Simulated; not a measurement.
**Single-point calculation, with input and output: ZrS$_{2}$**

System: ZrS$_{2}$ (slab, 6 atoms in the cell).
Method: DFT, RPBE, dispersion d3bj, plane waves, PAW, no spin polarisation.

The structure derives from an entry of the Crystallography Open Database. Figures and captions count atoms from 1; the log counts them from 0 in places.

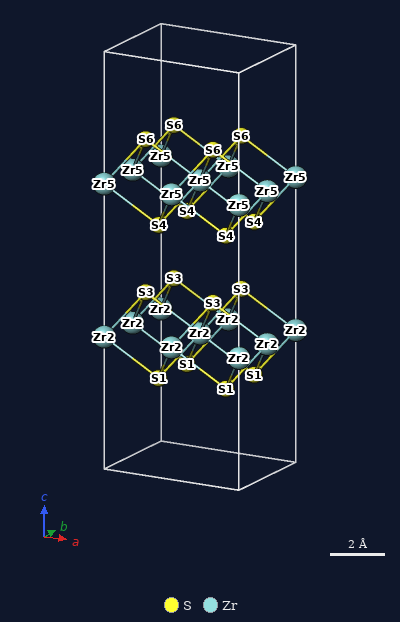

The input geometry (ball-and-stick view of the 2 × 2 repeat of the cell, with the vacuum cut short, seen slightly off an axis; atoms are numbered from 1 in the order of the input). An atom can appear more than once, as a periodic image.

**Input**
```yaml
crystal:
  lattice:
    - [3.6481572915, 0.0, 0.0]
    - [-1.8240786457, 3.1593968914, 0.0]
    - [0.0, 0.0, 44.2705330929]
  atoms:
    - { symbol: S, position: [0.6666666667, 0.3333333333, 0.4022185222] }
    - { symbol: Zr, position: [0.0, 0.0, 0.4351588256] }
    - { symbol: S, position: [0.3333333333, 0.6666666667, 0.4680279286] }
    - { symbol: S, position: [0.6666666667, 0.3333333333, 0.531972034] }
    - { symbol: Zr, position: [0.0, 0.0, 0.5648412311] }
    - { symbol: S, position: [0.3333333333, 0.6666666667, 0.5977814584] }
  periodic: [true, true, false]
basis:
  ecutwfc: 420
kpoints:
  mp_grid: { grid: [12, 12, 1] }
hamiltonian:
  xc: rpbe
  dispersion: d3bj
scf:
  occupations: { method: gaussian, width: 0.02 }
output:
  forces: true
  eigenvalues: true
  stress: true
```

Machine: 2 threads of Intel Xeon @ 2.50GHz (Skylake/Cascade Lake), 32 GiB of memory available, shared host.

Run as:
```bash
dft run input.yaml --threads 2 --pin off --max-ram 5120MiB --backend cpu --events-out ev --progress --plain --runs-dir out
```

**What the program printed**
```
Warning: the atoms were moved onto the symmetric positions of the space group found under crystal.symmetry.tolerance 1.0e-5 (fractional; no operation is sought that the atoms, as they stand in a round, miss by more than twice it, and no atom is moved by as much as it), and the run uses the moved positions. Before a round's move an operation carried an atom to 2.51e-6 Å from where it should land, the largest such distance. Atom 1 (counting from 0) moved farthest, by 1.26e-6 Å; the longest move in fractions of the cell, of whichever atom, is 2.8e-3 of the tolerance, in 1 round. To run the atoms as typed, lower crystal.symmetry.tolerance until the operations that they miss are no longer found, or set crystal.symmetry.detect: false (a key that needs symmetry detection or time reversal refuses this as the deck is read). The positions used, in the order of the run's atom list: position: [0.6666666666666666, 0.3333333333333333, 0.4022185319]; position: [0.0, 0.0, 0.43515879725]; position: [0.3333333333333333, 0.6666666666666666, 0.46802794729999997]; position: [0.6666666666666666, 0.3333333333333333, 0.5319720527]; position: [0.0, 0.0, 0.5648412027499999]; position: [0.3333333333333333, 0.6666666666666666, 0.5977814681]; The lattice was moved too: crystal.lattice keeps the space group found at crystal.symmetry.tolerance 1.0e-5 only nearly: the operation that it misses by the most changes a squared length by the fraction 3.80e-11. The run uses the lattice that is a stretch of the typed one, with no rotation, onto the one that keeps every operation to a double's rounding (on a very oblique basis the stretch itself rounds by more); the deck's lattice vector that moved farthest moved by 3.71e-11 Å. To run the lattice as typed, set crystal.symmetry.detect: false, as for the atoms. crystal.lattice made exact, in Å and degrees: [[3.648157291476657, -2.88675137782247e-11, 0.0], [-1.8240786457133285, 3.1593968914346497, 0.0], [0.0, 0.0, 44.2705330929]]. Pasted over the deck's crystal.lattice, beside positions in fractional coordinates, it runs the same cell (given as lengths and angles, that cell in the form's own orientation, a rigid turn of the misfit's size from the one run here, for which a checkpoint.post_process_only pass over this run's state can be refused: where this run relaxes nothing, give such a pass this deck's own crystal.lattice, as typed; behind a relaxation, as crystal.lattice, the state's own cell, identity.cell in its checkpoint.json), and a matrix so pasted ends this notice, except on a very skew basis of the lattice, where the rounding of the pasted numbers themselves can read as a misfit: the cell is then moved again, and that move is told again. The lattice as run is in this notice's lattice.as_run_ang field (Run.prep()["deck_notices"] in Python, the deck_notice line of an events file, deck_notices of dft run --dry-run=json, or deck_notices in record.json in the deck's checkpoint.write directory).
Engine: dft, x86_64-unknown-linux-gnu
Pseudopotentials: kind: paw
Pseudopotential: S, paw, valence charge 6, recommended cutoff 420 eV (normal), S.paw
Pseudopotential: Zr, paw, valence charge 12, recommended cutoff 420 eV (normal), Zr.paw
Functional definition: RPBE
  parameter kappa = 0.804
  parameter beta = 0.06672455060314922
  exchange = rpbe_x(kappa = kappa, mu = beta*pi^2/3)
  correlation = pbe_c(beta = beta)
Crystal: 6 atoms, lattice volume = 510.261 Å³
Basis set: ecut = 420 eV, 9819 PW (Γ), exchange–correlation on 50×50×600 points (8 copies of the dense FFT grid, shifted against one another)
Bands: 30, of which v1, the nominal top of the filled ones, is band 24 counted from 1 (23 counted from 0)
Symmetry: 12 space group operations
Space group: P-3m1 (ITA 164), of the structure as read, at distance tolerance 8.0e-5 Å
k-points: 19 of 144
Non-local potential: S, projectors of the file, l = 0: 2, l = 1: 2, l = 2: 2
Non-local potential: Zr, projectors of the file, l = 0: 3, l = 1: 2, l = 2: 2, l = 3: 2
PAW form: soft (Blöchl's): semilocal exchange-correlation on the pseudo side does not see the compensation charge
PAW frozen core: S, regenerated for the run's functional, and the local potential with it (the file was generated under x = pbe(κ = 0.804, μ = 0.2195149727645171), c = pbe(β = 0.06672455060314922))
PAW frozen core: Zr, regenerated for the run's functional, and the local potential with it (the file was generated under x = pbe(κ = 0.804, μ = 0.2195149727645171), c = pbe(β = 0.06672455060314922))
PAW one-centre angular grid: S, 110 points (default); XC on 64 Gauss nodes
PAW one-centre angular grid: Zr, 590 points (default); XC on 64 Gauss nodes
Initial density: superposition of atomic densities (neutral atoms: chi_scale 0, normalization atom), corrected by the library's trained network
Initial wavefunctions: pseudopotential atomic-orbital guess
Functional: x = rpbe, c = pbe(β = 0.06672455060314922)
SCF iter   1: F=—  HF=-12022.325126 eV  |F-HF|=—  |Δ(HF+E_count)|=         —  Δρ=1.33e-3  dr2=3.94e-2  ethr=1.77e-3  ⟨swp⟩=12.2  Hψ=3831  notcnv=0
preconditioner: auto → Resta (q_TF=auto, 1.840 Å⁻¹)  ε∞=2.6  [insulator: Δε(μ)=1.086 eV  Ē_g=7.269 eV  σ=0.020 eV  W_gap=1.00  n_scr=24 (ndim 8)  ℏωp=9.3 eV  f_vac=0.721  D(μ)=0.00/eV (n_scr^D=0)  ε∞_Penn≈2.6  vacuum switching on, ρ_ref=3.8e-3 e/Å³]
SCF iter   2: F=—  HF=-12022.324098 eV  |F-HF|=—  |Δ(HF+E_count)|=   1.03e-3  Δρ=1.11e-3  dr2=2.97e-2  ethr=8.22e-5  ⟨swp⟩=4.2  Hψ=1267  notcnv=0  defer=38
SCF iter   3: F=—  HF=-12022.321131 eV  |F-HF|=—  |Δ(HF+E_count)|=   2.97e-3  Δρ=5.49e-4  dr2=1.21e-3  ethr=6.18e-5  ⟨swp⟩=2.5  Hψ=794  notcnv=0  defer=38
SCF iter   4: F=—  HF=-12022.322753 eV  |F-HF|=—  |Δ(HF+E_count)|=   1.62e-3  Δρ=1.38e-4  dr2=3.34e-4  ethr=2.53e-6  ⟨swp⟩=3.1  Hψ=1234  notcnv=0  defer=38
SCF iter   5: F=—  HF=-12022.322736 eV  |F-HF|=—  |Δ(HF+E_count)|=   1.77e-5  Δρ=3.03e-5  dr2=1.07e-5  ethr=6.96e-7  ⟨swp⟩=3.5  Hψ=1143  notcnv=0  defer=38
SCF iter   6: F=—  HF=-12022.322629 eV  |F-HF|=—  |Δ(HF+E_count)|=   1.07e-4  Δρ=1.80e-5  dr2=4.22e-6  ethr=2.23e-8  ⟨swp⟩=3.2  Hψ=1136  notcnv=0  defer=38
SCF iter   7: F=—  HF=-12022.322629 eV  |F-HF|=—  |Δ(HF+E_count)|=   4.56e-7  Δρ=7.76e-6  dr2=8.56e-7  ethr=8.78e-9  ⟨swp⟩=2.7  Hψ=965  notcnv=0  defer=38
SCF iter   8: F=-12022.322630 eV  HF=-12022.322630 eV  |F-HF|=5.55e-8  |Δ(HF+E_count)|=   6.15e-7  Δρ=1.81e-6  dr2=2.95e-8  ethr=2.08e-10  ⟨swp⟩=13.7  Hψ=3829  notcnv=0
SCF 1 converged in 8 iterations: F = -12022.322630 eV  dr2 = 2.95e-8
  greatest PAW one-centre occupation: 0.995 electrons in one spin orbital (limit 2), on the Zr atom at site 4 (counted from 0), in its partial waves of l = 0
SCF converged after 8 iterations
Free energy (F): -12022.322630 eV
Harris-Foulkes:  -12022.322630 eV  (|F-HF|=5.55e-8)
Internal energy: -12022.322630 eV  (E = F + TS)
E sigma→0 (E₀):  -12022.322630 eV
Fermi energy:    -5.791787 eV
--- Per-component energies (eV) ---
  E_band       = -968.636127
  E_kinetic    = 1094.107152
  E_local      = -138054.468864  (includes V_loc(G=0)·N_el)
  E_nonlocal   = 265.723472
  E_hartree    = 68317.897665
  E_xc         = -715.698526
  E_vxc        = -734.226950  (∫ρ·V_xc dr)
  E_paw        = -8333.490823  (= ΣΔE_a)
  E_vpaw       = -175.533334  (= ΣTr[D̂ρ^β])
  E_aug_tail   = 0.000054  (compensation charges beyond the density's cutoff)
  E_ewald      = 65413.466989
  E_disp       = -9.558222  (pairwise vdW)
  E_core_change = -0.301527  (= ΣΔE_core)
  E_smearing   = -0.000000  (= −TS)
  E_closure    = -0.000000  (closes the sum)
  Σ components = -12022.322630   (vs F -12022.322630, Δ=0.00e0)
--- Forces (eV/Å), atoms counted from 1 ---
  atom   1  S     -0.00000000    -0.00000000     0.54892211
  atom   2  Zr     0.00000000     0.00000000     0.05960398
  atom   3  S      0.00000000     0.00000000    -0.39821617
  atom   4  S     -0.00000000    -0.00000000     0.39821617
  atom   5  Zr    -0.00000000    -0.00000000    -0.05960398
  atom   6  S      0.00000000     0.00000000    -0.54892211
  max |Σ_I F_I| component: 9.25e-18 eV/Å
--- 2D stress c σ (N/m, compression-positive) ---
      -12.349029      -0.000000       0.000000
       -0.000000     -12.349029       0.000000
        0.000000       0.000000       0.000000
  P = ½ c Tr σ = -12.3490 N/m
--- Band table (eV; the first three rows and the last of 19) ---
  k-point 0: bands = ["-55.2264", "-55.2264", "-33.2948", "-33.2943", "-33.1338", "-33.1338", "-33.1338", "-33.1338", "-18.9246", "-18.7338", "-17.7812", "-17.5346", "-10.4736", "-9.8259", "-9.0036", "-9.0036", "-8.9744", "-8.9744", "-7.6263", "-6.6428", "-6.4317", "-6.4317", "-6.3369", "-6.3369", "-4.6450", "-4.6450", "-4.6211", "-4.6211", "-3.7925", "-3.5741"]
  k-point 1: bands = ["-55.2250", "-55.2250", "-33.2907", "-33.2903", "-33.1527", "-33.1527", "-33.1378", "-33.1378", "-18.8526", "-18.6626", "-17.7856", "-17.5504", "-10.3878", "-9.7600", "-9.1772", "-9.0820", "-8.9644", "-8.9291", "-7.3915", "-6.9201", "-6.7952", "-6.6377", "-6.5383", "-6.5289", "-4.5831", "-4.5493", "-4.4009", "-4.3744", "-3.7091", "-3.4532"]
  k-point 2: bands = ["-55.2213", "-55.2213", "-33.2796", "-33.2792", "-33.2037", "-33.2037", "-33.1488", "-33.1488", "-18.6522", "-18.4658", "-17.7955", "-17.5919", "-10.1695", "-9.6211", "-9.4700", "-9.1836", "-8.8699", "-8.8184", "-7.8267", "-7.7278", "-7.0071", "-7.0069", "-6.8834", "-6.5026", "-4.6406", "-4.6166", "-3.9063", "-3.9012", "-3.4678", "-3.1928"]
  k-point 18: bands = ["-55.2035", "-55.2035", "-33.3222", "-33.3222", "-33.3218", "-33.3218", "-33.2255", "-33.2253", "-17.6815", "-17.6815", "-17.6084", "-17.6084", "-9.7423", "-9.7423", "-9.6039", "-9.5630", "-9.5630", "-9.3490", "-8.2655", "-8.2655", "-8.1096", "-8.1096", "-8.1062", "-7.7660", "-3.9018", "-3.8401", "-3.2485", "-3.2485", "-3.0635", "-3.0635"]
```

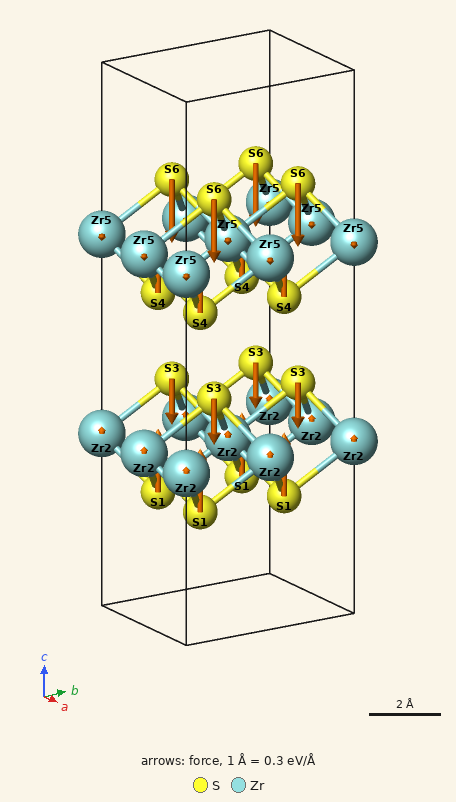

Forces on the atoms as orange arrows (ball-and-stick view of the 2 × 2 repeat of the cell, with the vacuum cut short, seen slightly off an axis; atoms are numbered from 1 in the order of the input). The largest act on S1, S6 (0.55 eV/Å); S3, S4 (0.40 eV/Å). The geometry is not a stationary point of this energy.

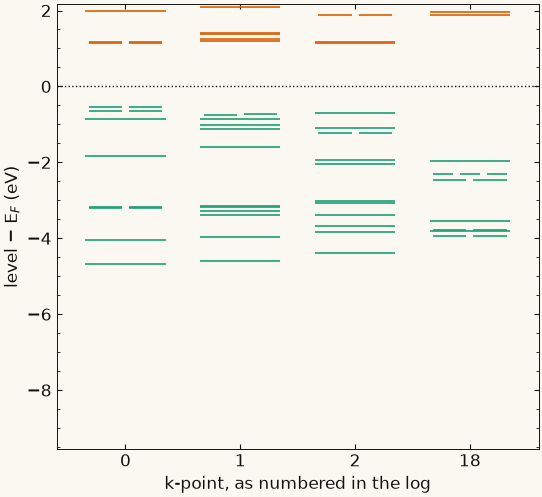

Kohn–Sham levels near the Fermi level (dotted) at the few k-points that the log prints; levels within 0.02 eV of each other stand side by side. Among these points the highest filled and lowest empty levels are 1.69 eV apart; the gap on the full mesh, 1.09 eV, has an edge at a point that isn't printed.

**Results in brief**

```json
{"quantity": "outcome", "value": "converged"}
{"quantity": "electrons treated", "value": "48"}
{"quantity": "free energy", "value": "−12022.3226 eV"}
{"quantity": "Fermi energy", "value": "−5.792 eV"}
{"quantity": "gap on the k-point mesh", "value": "1.09 eV"}
{"quantity": "largest force (length of the vector)", "value": "0.549 eV/Å"}
{"quantity": "wall time", "value": "11 s (CPU time 22 s)"}
{"quantity": "peak memory", "value": "0.86 GiB"}
```

**Notes**

Settings chosen away from the usual ones: hamiltonian.xc set to rpbe (from pbe). Warnings of the run: the structure was made exactly symmetric.
